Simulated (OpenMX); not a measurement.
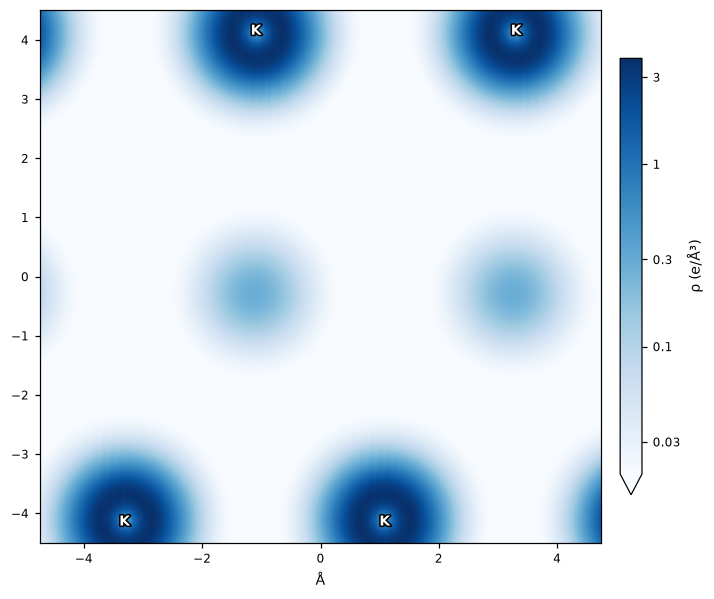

Figure. K. Valence charge density (pseudo) on the (010) plane of the conventional cell.

Space group P-1; a structure from a database of computed crystals, not necessarily the ambient phase; changed on purpose from its base cell (cell strained at random at fixed volume).

The calculation used OpenMX, OpenMX Kohn-Sham DFT of a periodic cell, PBE with D3, spin-orbit coupling, OpenMX 2013 PBE set.

In a pseudopotential calculation such maps are meaningful between the atoms, not at the nuclei.

### What does the map show?

- Atoms in the plane: K.
- K–K (4.40 Å): ρ is about 0.02 e/Å³ halfway.
- Between the atoms the lowest density in this plane is 0.01 e/Å³.

Timing: the PBE+D3 single point with spin-orbit coupling behind this (2 atoms in its input) took 79 s of wall time on one thread of Arm Neoverse N1. The command was `openmx K.dat -nt 1 > K.std`. The host was shared, so the time is rough.
